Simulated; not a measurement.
# A hop: V_Al in Al₃GaN₄

An Al vacancy in Al₃GaN₄ (Pm), in a supercell of 128 atoms with charge −3. A path for an Al atom between two relaxed sites was found by the nudged elastic band method with three images, the highest of which climbs to the saddle (PBEsol). Points are images; the line only guides the eye.

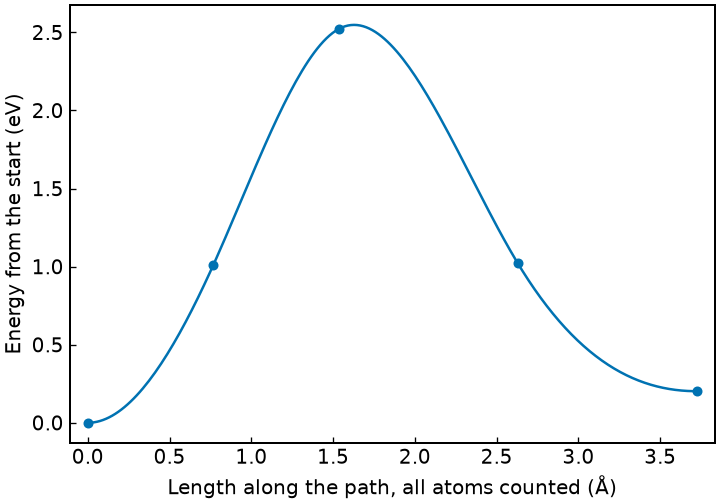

The barrier is 2.52 eV forwards and 2.32 eV back; the end lies 0.20 eV above the start. At the highest image the moving Al atom is 1.75 Å from its nearest neighbour, an N atom, against 1.80 Å at the start. With an assumed attempt frequency of 10¹³ per second, that means practically no hops at 300 K. No image-charge correction is applied; it largely cancels along a path at fixed charge. Whether Al₃GaN₄ takes this structure at room conditions isn't tested here.

Values given without a source come from calculations.

The run (nudged elastic band, PBEsol, Al47Ga16N64, 127 atoms, charge -3, k-mesh 1×1×1, cutoff 420 eV) took 34 min on 4 threads of Arm Neoverse V1, shared host.
